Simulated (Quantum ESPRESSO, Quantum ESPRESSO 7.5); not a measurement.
# Work function and surface energy of Au(111) against thickness

How thick must a slab of Au(111) be?

Calculated with Quantum ESPRESSO 7.5; plane-wave DFT, PBE, GBRV ultrasoft pseudopotentials.

The experiments to compare with:

For Au (clean (111) face, which reconstructs), “Properties of real metallic surfaces: Effects of density functional semilocality and van der Waals nonlocality” (2017, arxiv:1702.08515) quotes earlier work: work function (clean (111) face, which reconstructs) 5.33 eV.

### Step 1. The structure

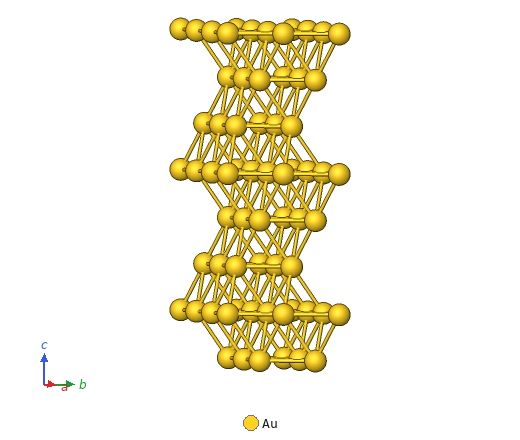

The starting structure, seen from the side, with the c axis up (gold yellow). 3×2×1 cells are drawn. Some periodic images of atoms are drawn too.

The cell holds 8 atoms: 8 Au. Cell: a = 2.885 Å, b = 2.885 Å, c = 31.489 Å, α = 90.0°, β = 90.0°, γ = 60.0°. It derives from Au. Vacuum lies along c.

Structure file:

```cif
data_structure
_symmetry_space_group_name_H-M 'P 1'
_symmetry_Int_Tables_number 1
_cell_length_a 2.8850
_cell_length_b 2.8850
_cell_length_c 31.4891
_cell_angle_alpha 90.000
_cell_angle_beta 90.000
_cell_angle_gamma 60.000
_cell_volume 226.98
loop_
_atom_site_label
_atom_site_type_symbol
_atom_site_fract_x
_atom_site_fract_y
_atom_site_fract_z
_atom_site_occupancy
Au1 Au 0.66667 0.66667 0.23818 1
Au2 Au 0.00000 0.00000 0.31298 1
Au3 Au 0.33333 0.33333 0.38779 1
Au4 Au 0.66667 0.66667 0.46260 1
Au5 Au 0.00000 0.00000 0.53740 1
Au6 Au 0.33333 0.33333 0.61221 1
Au7 Au 0.66667 0.66667 0.68702 1
Au8 Au 0.00000 0.00000 0.76182 1
```

### Step 2. The script

ASE writes the inputs, starts pw.x and reads the results. Under ESM bc1 the zero of energy of a symmetric slab is the vacuum, so the work function is minus the Fermi level.

Input file run.py:

```python
import json
import numpy as np
from ase.build import fcc111
from ase.calculators.espresso import Espresso, EspressoProfile

profile = EspressoProfile(command='mpirun -n 4 pw.x -nk 4', pseudo_dir='../pseudo')
pseudopotentials = {'Au': 'au_pbe_v1.uspp.F.UPF'}
system = {'ecutwfc': 40, 'ecutrho': 200, 'occupations': 'smearing', 'smearing': 'mv', 'degauss': 0.02}


def calculator(name, kpts, **extra):
    data = dict(control=dict(tprnfor=True, verbosity='high', disk_io='none'),
                system=system | extra,
                electrons=dict(conv_thr=1e-07, mixing_beta=0.4, mixing_mode='local-TF',
                               electron_maxstep=100))
    return Espresso(profile=profile, directory=name, pseudopotentials=pseudopotentials, kpts=kpts, input_data=data)


def centre(atoms):
    z = atoms.positions[:, 2]
    atoms.positions[:, 2] -= (z.max() + z.min()) / 2  # ESM wants the slab about z = 0
    return atoms


rows = []
for n in [3, 4, 5, 6, 7, 8]:
    slab = centre(fcc111('Au', size=(1, 1, n), a=4.08, vacuum=7.5, periodic=True))
    slab.set_initial_magnetic_moments([0.0] * n)
    slab.calc = calculator(f'n{n}', (12, 12, 1), assume_isolated='esm', esm_bc='bc1')
    energy = slab.get_potential_energy()
    work = -slab.calc.get_fermi_level()
    force = slab.get_forces()[-1, 2]
    rows.append([n, energy, work, force])
    print(f'{n} layers: E = {energy:.5f} eV, work function {work:.3f} eV, force on the top atom {force:+.3f} eV/A')

n, energy = np.array(rows)[:, :2].T
slope, offset = np.polyfit(n[1:], energy[1:], 1)
area = np.linalg.norm(np.cross(*slab.cell[:2]))
gamma = offset / (2 * area) * 16.0218
print(f'bulk energy from the slope {slope:.5f} eV an atom; unrelaxed surface energy {gamma:.3f} J/m^2')
json.dump(dict(rows=rows, slope=slope, gamma=gamma), open('result.json', 'w'))
```

Command:

```sh
$ OMP_NUM_THREADS=1 python run.py
```

What it wrote:

```text
3 layers: E = -4692.81858 eV, work function 5.228 eV, force on the top atom +0.460 eV/A
4 layers: E = -6257.28076 eV, work function 5.094 eV, force on the top atom +0.422 eV/A
5 layers: E = -7821.75596 eV, work function 5.205 eV, force on the top atom +0.471 eV/A
6 layers: E = -9386.20553 eV, work function 5.141 eV, force on the top atom +0.474 eV/A
7 layers: E = -10950.70493 eV, work function 5.191 eV, force on the top atom +0.474 eV/A
8 layers: E = -12515.12987 eV, work function 5.163 eV, force on the top atom +0.491 eV/A
bulk energy from the slope -1564.46472 eV an atom; unrelaxed surface energy 0.637 J/m^2
```

The job ended after 8.5 min (4 MPI ranks of Arm Neoverse V2, shared host; peak memory 1 GiB; 34 min of CPU time).

The input that ASE wrote for the first run, and its log:

```
&CONTROL
   verbosity        = 'high'
   tprnfor          = .true.
   disk_io          = 'none'
   pseudo_dir       = '../pseudo'
/
&SYSTEM
   ecutwfc          = 40
   ecutrho          = 200
   occupations      = 'smearing'
   degauss          = 0.02
   smearing         = 'mv'
   assume_isolated  = 'esm'
   esm_bc           = 'bc1'
   ntyp             = 1
   nat              = 3
   ibrav            = 0
/
&ELECTRONS
   electron_maxstep = 100
   conv_thr         = 1e-07
   mixing_mode      = 'local-TF'
   mixing_beta      = 0.4
/
&IONS
/
&CELL
/
&FCP
/
&RISM
/
ATOMIC_SPECIES
Au 196.966569 au_pbe_v1.uspp.F.UPF

K_POINTS automatic
12 12 1  0 0 0

CELL_PARAMETERS angstrom
2.88499566724111 0.00000000000000 0.00000000000000
1.44249783362056 2.49847953763884 0.00000000000000
0.00000000000000 0.00000000000000 19.71117819658735

ATOMIC_POSITIONS angstrom
Au 1.4424978336 0.8328265125 -2.3555890983  
Au -0.0000000000 1.6656530251 0.0000000000  
Au 0.0000000000 0.0000000000 2.3555890983
```

```text
Program PWSCF v.7.5 starts
[citation notice left out]

     Parallel version (MPI & OpenMP), running on       4 processor cores
     Number of MPI processes:                 4
     Threads/MPI process:                     1

     MPI processes distributed on     1 nodes
[... 1 line left out ...]

Warning: card &CELL ignored
Warning: card &FCP ignored
Warning: card &RISM ignored

     Current dimensions of program PWSCF are:
     Max number of different atomic species (ntypx) = 10
     Max number of k-points (npk) =  40000
     Max angular momentum in pseudopotentials (lmaxx) =  4
     Message from routine setup:
     using ibrav=0 with symmetry is DISCOURAGED, use correct ibrav instead

     K-points division:     npool     =       4
     Subspace diagonalization in iterative solution of the eigenvalue problem:
     a serial algorithm will be used

     G-vector sticks info
     --------------------
     sticks:   dense  smooth     PW     G-vecs:    dense   smooth      PW
     Sum         421     313    109                45827    32477    6073

     Using Slab Decomposition

     bravais-lattice index     =            0
     lattice parameter (alat)  =       5.4519  a.u.
     unit-cell volume          =     958.8047 (a.u.)^3
     number of atoms/cell      =            3
     number of atomic types    =            1
     number of electrons       =        33.00
     number of Kohn-Sham states=           21
     kinetic-energy cutoff     =      40.0000  Ry
     charge density cutoff     =     200.0000  Ry
     scf convergence threshold =      1.0E-07
     mixing beta               =       0.4000
     number of iterations used =            8  local-TF  mixing
     Exchange-correlation= SLA  PW   PBE  PBE
                           (   1   4   3   4   0   0   0)

     Effective Screening Medium Method
     =================================
     Boundary Conditions: Vacuum-Slab-Vacuum
     total charge in unit cell        =   0.0000
     grid points for fit at edges     =        4

[... 10 lines left out ...]
     PseudoPot. # 1 for Au read from file:
     ../pseudo/au_pbe_v1.uspp.F.UPF
     Pseudo is Ultrasoft + core correction, Zval = 11.0
     Generated by new atomic code, or converted to UPF format
     Using radial grid of  985 points,  7 beta functions with:
                l(1) =   0
                l(2) =   0
                l(3) =   1
                l(4) =   1
                l(5) =   2
                l(6) =   2
                l(7) =   3
     Q(r) pseudized with  6 coefficients,  rinner =    1.900   1.900   1.900
                                                       1.900   1.900   1.900
                                                       1.900

     atomic species   valence    mass     pseudopotential
     Au               11.00   196.96657     Au( 1.00)

     12 Sym. Ops., with inversion, found ( 6 have fractional translation)

[... 477 lines left out ...]

   -14.3079 -12.6303 -12.2916  -9.8115  -9.8115  -9.8005  -9.4356  -9.4356
    -9.3330  -9.2319  -9.2319  -8.2511  -8.2511  -7.7010  -7.7010  -7.2129
    -7.2129  -6.8232  -4.8741  -1.1038  -0.3942

     occupation numbers
     1.0000   1.0000   1.0000   1.0000   1.0000   1.0000   1.0000   1.0000
     1.0000   1.0000   1.0000   1.0000   1.0000   1.0000   1.0000   1.0000
     1.0000   1.0000   0.0094   0.0000   0.0000

[... 144 lines left out ...]

     the Fermi energy is    -5.2276 ev

!    total energy              =    -344.91583375 Ry
     estimated scf accuracy    <       0.00000007 Ry
     smearing contrib. (-TS)   =      -0.00058331 Ry
     internal energy E=F+TS    =    -344.91525044 Ry

     The total energy is F=E-TS. E is the sum of the following terms:
     one-electron contribution =    2316.71155540 Ry
     hartree contribution      =   -1141.90945671 Ry
     xc contribution           =    -186.66766658 Ry
     ewald contribution        =   -1333.04968256 Ry

     convergence has been achieved in  16 iterations

     negative rho (up, down):  6.333E-05 0.000E+00

     Forces acting on atoms (cartesian axes, Ry/au):

     atom    1 type  1   force =     0.00000000    0.00000000   -0.01789202
     atom    2 type  1   force =     0.00000000    0.00000000    0.00000000
     atom    3 type  1   force =     0.00000000   -0.00000000    0.01789202
     The non-local contrib.  to forces
     atom    1 type  1   force =     0.00000000    0.00000000    0.04588325
     atom    2 type  1   force =     0.00000000    0.00000000    0.00000000
     atom    3 type  1   force =     0.00000000   -0.00000000   -0.04588325
     The ionic contribution  to forces
     atom    1 type  1   force =     0.00000000    0.00000000 -117.67839161
     atom    2 type  1   force =    -0.00000000   -0.00000000    0.00000000
     atom    3 type  1   force =    -0.00000000    0.00000000  117.67839161
     The local contribution  to forces
     atom    1 type  1   force =     0.00000000    0.00000000  117.58632198
     atom    2 type  1   force =    -0.00000000   -0.00000000   -0.00000223
     atom    3 type  1   force =    -0.00000000   -0.00000000 -117.58632644
     The core correction contribution to forces
     atom    1 type  1   force =     0.00000000    0.00000000    0.02709607
     atom    2 type  1   force =    -0.00000000   -0.00000000    0.00000000
     atom    3 type  1   force =    -0.00000000   -0.00000000   -0.02709607
     The Hubbard contrib.    to forces
     atom    1 type  1   force =     0.00000000    0.00000000    0.00000000
     atom    2 type  1   force =     0.00000000    0.00000000    0.00000000
     atom    3 type  1   force =     0.00000000    0.00000000    0.00000000
     The SCF correction term to forces
     atom    1 type  1   force =    -0.00000000   -0.00000000    0.00119607
     atom    2 type  1   force =    -0.00000000   -0.00000000    0.00000000
     atom    3 type  1   force =     0.00000000    0.00000000   -0.00119606

     Total force =     0.025303     Total SCF correction =     0.001691
     Message from routine punch:
     Nothing written, as per user request (disk_io='none')

[... 1 line left out ...]

[... 1 line left out ...]

[... 1 line left out ...]

[... 3 lines left out ...]

[... 1 line left out ...]

[... 2 lines left out ...]

[... 1 line left out ...]

[... 1 line left out ...]

=------------------------------------------------------------------------------=
   JOB DONE.
=------------------------------------------------------------------------------=
```

Numbers from this step:

| Quantity | Value |
| --- | --- |
| surface energy | 0.6367 J/m² |
| work function of the thickest slab | 5.163 eV |

The work function by layers:

```tsv
layers	work function (eV)
3.00	5.23
4.00	5.09
5.00	5.21
6.00	5.14
7.00	5.19
8.00	5.16
```

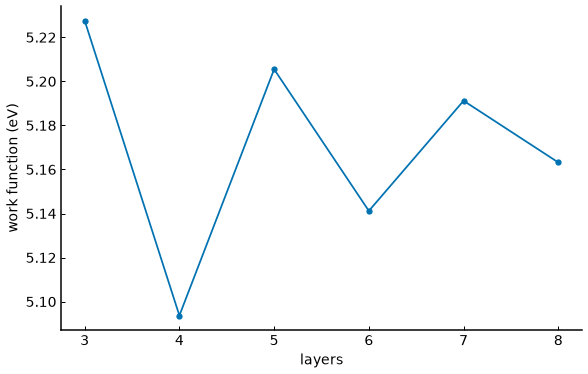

Work function against layers.

Table of force on the top atom along the normal by layers:

```tsv
layers	force on the top atom along the normal (eV/Å)
3.00	0.460
4.00	0.422
5.00	0.471
6.00	0.474
7.00	0.474
8.00	0.491
```

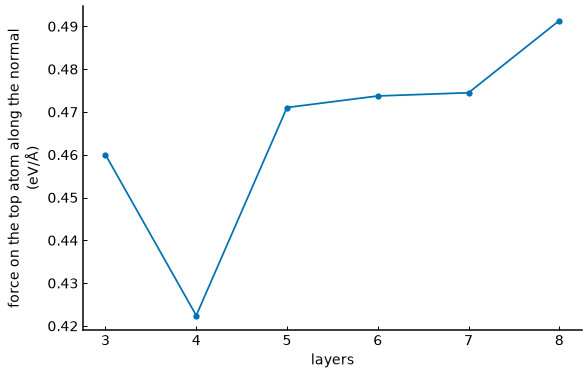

Force on the top atom along the normal, plotted against layers.

Table of energy less the bulk line's slope by layers:

```tsv
layers	energy less the bulk line's slope (meV)
3.00	576
4.00	578
5.00	568
6.00	583
7.00	548
8.00	588
```

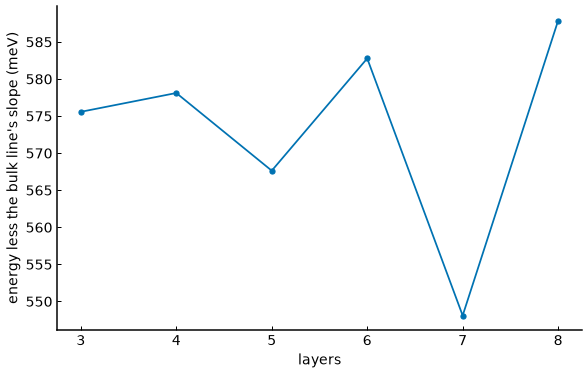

Energy less the bulk line's slope, plotted against layers.

### Step 3. The script: PBE, SSSP efficiency

Level of this step: plane-wave DFT, PBE, SSSP efficiency pseudopotentials (Quantum ESPRESSO 7.5).

run.py is the input of step 2 with these lines changed:

```diff
@@ -6,4 +6,4 @@
 profile = EspressoProfile(command='mpirun -n 4 pw.x -nk 4', pseudo_dir='../pseudo')
-pseudopotentials = {'Au': 'au_pbe_v1.uspp.F.UPF'}
-system = {'ecutwfc': 40, 'ecutrho': 200, 'occupations': 'smearing', 'smearing': 'mv', 'degauss': 0.02}
+pseudopotentials = {'Au': 'Au_ONCV_PBE-1.0.oncvpsp.upf'}
+system = {'ecutwfc': 45, 'ecutrho': 360, 'occupations': 'smearing', 'smearing': 'mv', 'degauss': 0.02}
```

Command:

```sh
$ OMP_NUM_THREADS=1 python run.py
```

What it wrote:

```text
3 layers: E = -11210.66997 eV, work function 5.215 eV, force on the top atom +0.459 eV/A
4 layers: E = -14947.75337 eV, work function 5.080 eV, force on the top atom +0.413 eV/A
5 layers: E = -18684.85122 eV, work function 5.193 eV, force on the top atom +0.470 eV/A
6 layers: E = -22421.92255 eV, work function 5.131 eV, force on the top atom +0.462 eV/A
7 layers: E = -26159.04439 eV, work function 5.181 eV, force on the top atom +0.483 eV/A
8 layers: E = -29896.09111 eV, work function 5.152 eV, force on the top atom +0.484 eV/A
bulk energy from the slope -3737.08686 eV an atom; unrelaxed surface energy 0.654 J/m^2
```

Wall time 11 min (4 MPI ranks); peak memory 1.1 GiB.

Read from the output:

- surface energy: 0.6542 J/m²
- work function of the thickest slab: 5.152 eV

Table of work function by layers:

```tsv
layers	work function (eV)
3.00	5.22
4.00	5.08
5.00	5.19
6.00	5.13
7.00	5.18
8.00	5.15
```

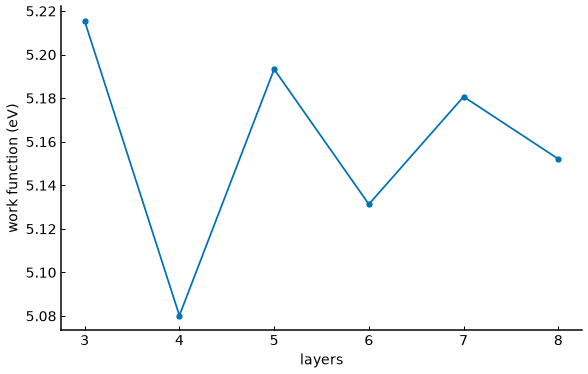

Work function against layers.

The force on the top atom along the normal by layers:

```tsv
layers	force on the top atom along the normal (eV/Å)
3.00	0.459
4.00	0.413
5.00	0.470
6.00	0.462
7.00	0.483
8.00	0.484
```

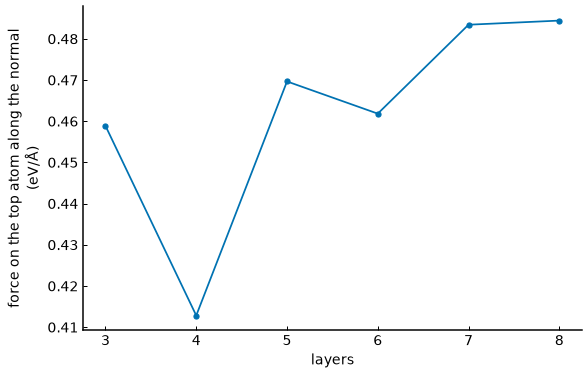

Force on the top atom along the normal, plotted against layers.

Energy less the bulk line's slope against layers:

```tsv
layers	energy less the bulk line's slope (meV)
3.00	591
4.00	594
5.00	583
6.00	599
7.00	564
8.00	604
```

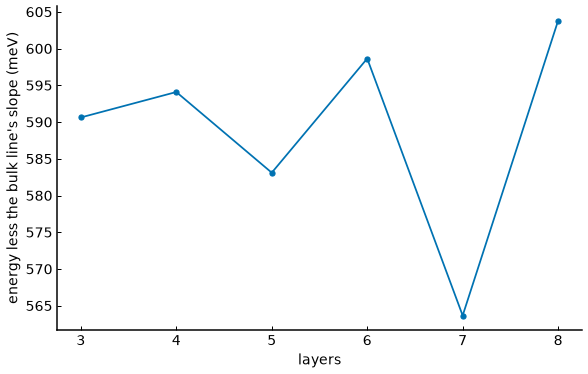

Energy less the bulk line's slope against layers.

### Step 4. The script, with pools = 64

One more run, with a changed input.

Level of this step: plane-wave DFT, PBE, GBRV ultrasoft pseudopotentials (Quantum ESPRESSO 7.5).

run.py is the input of step 2 with these lines changed:

```diff
@@ -5,3 +5,3 @@
 
-profile = EspressoProfile(command='mpirun -n 4 pw.x -nk 4', pseudo_dir='../pseudo')
+profile = EspressoProfile(command='mpirun -n 4 pw.x -nk 64', pseudo_dir='../pseudo')
 pseudopotentials = {'Au': 'au_pbe_v1.uspp.F.UPF'}
@@ -14,3 +14,3 @@
                 electrons=dict(conv_thr=1e-07, mixing_beta=0.4, mixing_mode='local-TF',
-                               electron_maxstep=100))
+                               electron_maxstep=60))
     return Espresso(profile=profile, directory=name, pseudopotentials=pseudopotentials, kpts=kpts, input_data=data)
@@ -25,3 +25,3 @@
 rows = []
-for n in [3, 4, 5, 6, 7, 8]:
+for n in [3, 4, 5]:
     slab = centre(fcc111('Au', size=(1, 1, n), a=4.08, vacuum=7.5, periodic=True))
```

Command:

```sh
$ OMP_NUM_THREADS=1 python run.py
```

What it wrote:

```text
subprocess.CalledProcessError: the calculator's command failed
```

Run time: 2 s. Hardware: 4 MPI ranks; peak memory 0.33 GiB.

The input that ASE wrote for the run that failed, and its log:

```
&CONTROL
   verbosity        = 'high'
   tprnfor          = .true.
   disk_io          = 'none'
   pseudo_dir       = '../pseudo'
/
&SYSTEM
   ecutwfc          = 40
   ecutrho          = 200
   occupations      = 'smearing'
   degauss          = 0.02
   smearing         = 'mv'
   assume_isolated  = 'esm'
   esm_bc           = 'bc1'
   ntyp             = 1
   nat              = 3
   ibrav            = 0
/
&ELECTRONS
   electron_maxstep = 60
   conv_thr         = 1e-07
   mixing_mode      = 'local-TF'
   mixing_beta      = 0.4
/
&IONS
/
&CELL
/
&FCP
/
&RISM
/
ATOMIC_SPECIES
Au 196.966569 au_pbe_v1.uspp.F.UPF

K_POINTS automatic
12 12 1  0 0 0

CELL_PARAMETERS angstrom
2.88499566724111 0.00000000000000 0.00000000000000
1.44249783362056 2.49847953763884 0.00000000000000
0.00000000000000 0.00000000000000 19.71117819658735

ATOMIC_POSITIONS angstrom
Au 1.4424978336 0.8328265125 -2.3555890983  
Au -0.0000000000 1.6656530251 0.0000000000  
Au 0.0000000000 0.0000000000 2.3555890983
```

```text
Program PWSCF v.7.5 starts
[citation notice left out]

     Parallel version (MPI & OpenMP), running on       4 processor cores
     Number of MPI processes:                 4
     Threads/MPI process:                     1

     MPI processes distributed on     1 nodes
[... 1 line left out ...]

Warning: card &CELL ignored
Warning: card &FCP ignored
Warning: card &RISM ignored

     Current dimensions of program PWSCF are:
     Max number of different atomic species (ntypx) = 10
     Max number of k-points (npk) =  40000
     Max angular momentum in pseudopotentials (lmaxx) =  4
     Message from routine setup:
     using ibrav=0 with symmetry is DISCOURAGED, use correct ibrav instead

 %%%%%%%%%%%%%%%%%%%%%%%%%%%%%%%%%%%%%%%%%%%%%%%%%%%%%%%%%%%%%%%%%%%%%%%%%%%%%%
     Error in routine mp_start_pools (1):
     invalid number of pools, out of range
 %%%%%%%%%%%%%%%%%%%%%%%%%%%%%%%%%%%%%%%%%%%%%%%%%%%%%%%%%%%%%%%%%%%%%%%%%%%%%%

     stopping ...
```

The program refused the input before any cycle.

The fault put into the input: more pools than k-points or ranks (pools = 64).

The number of pools must divide the number of ranks; pools beyond the number of k-points stand idle.

### Step 5. The arithmetic

γ = (E_N − N e_bulk)/(2A). The excess of the thickest slab is 0.588 eV and A = 7.208 Å²: 0.588/(2 × 7.208) × 16.02 = 0.65 J/m² (1 eV/Å² = 16.02 J/m²); the fit's intercept gives 0.64.

### Step 6. Outcome

- work function of the thickest slab, PBE, GBRV ultrasoft: 5.16 eV
- unrelaxed surface energy, PBE, GBRV ultrasoft: 0.64 J/m²
- work function of the thickest slab, PBE, SSSP efficiency: 5.15 eV
- unrelaxed surface energy, PBE, SSSP efficiency: 0.65 J/m²

The thickest slab gives a work function of 5.16 eV and the series an unrelaxed surface energy of 0.64 J/m² (PBE, GBRV ultrasoft). The work function swings by 0.13 eV over 3 to 8 layers and by 0.03 eV over the last step; confined states crossing the Fermi level and the finite mesh both contribute. From 5 layers on it stays within 0.1 eV. The force on the top atom of the thickest slab points outwards (0.49 eV/Å). Experiment, extrapolated from the liquid and averaged over faces, gives a surface energy of 1.50 J/m² (arxiv:0801.1077, 2008); the value here lies under it, as is usual for gradient-corrected functionals. The slabs are cut from the bulk at the tabulated lattice constant and not relaxed; the surface energy comes from a straight line through the energies of all but the thinnest slab. Spin-orbit coupling is left out; depending on the atoms that carry the levels of interest, it can split and shift them by tenths of an eV to an eV or more. A file of the SSSP efficiency set has a known flaw or wants a higher cutoff, so those values deserve less trust.

Calculation against experiment:

| quantity | measured | PBE, GBRV | PBE, SSSP efficiency |
| --- | --- | --- | --- |
| work function (clean (111) face, which reconstructs) (eV) | 5.33 | 5.16 (-0.17 eV) | 5.15 (-0.18 eV) |

Measured values from arxiv:1702.08515 (2017).

**Verdict.** The grades are ours: good and fair within 3 and 7 % for the work function. Other measurements of the same face can differ from the value quoted by 0.1 to 0.2 eV.

[Logs are printed without paths, hosts, clocks, repeated set-up lines and the standing remarks that a program may print on its own settings, such as how far it seeks lower states.]

[Hosts, paths, dates, database ids (printed as entryN), source tags and the programs' standing remarks are cut or masked in the printed files.]

[Maps of the electrostatic potential energy from the unnamed code leave out the sawtooth potential of an applied field or a dipole correction, so their vacuum need not be flat; planar profiles and work functions include it.]
